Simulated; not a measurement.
# Where the states of 1T-MgBr₂ monolayer stretched by 4 % lie

1T-MgBr₂ monolayer stretched by 4 %, a = 3.962 Å in the plane. A PBEsol calculation by the program (a plane-wave cutoff of 420 eV and 12 × 12 × 1 k-points). The curves are smoothed (Gaussian, σ = 0.1 eV). Zero is the top of the valence band. Much of the empty weight without a curve is what the projection leaves unassigned; the run counts them as Mg 3p, though other empty shells have a part in them.

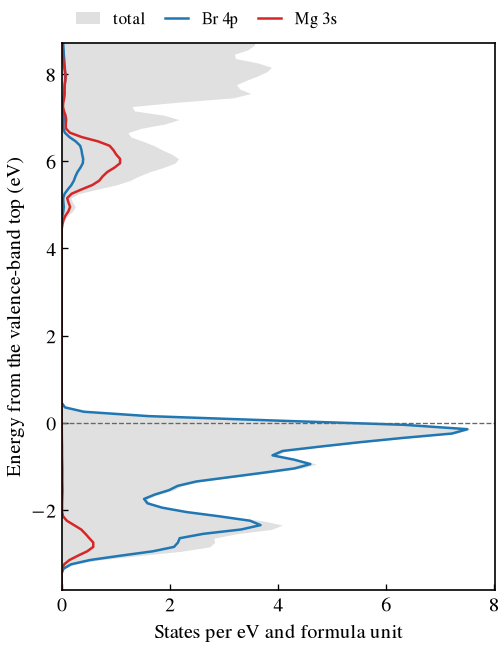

The uppermost 1 eV of the filled states is Br 4p alone. The gap is 4.7 eV wide. The highest peak of filled states in the plot, at about −0.1 eV, is Br 4p alone.

PBEsol as a rule gives too small a gap.

Measured cost: 9.1 s on 4 threads of Intel Xeon at 2.50GHz (Skylake/Cascade Lake), shared host (SCF, states at listed k-points and DOS, PBEsol, MgBr2, 3 atoms, k-mesh 12×12×1, cutoff 420 eV).
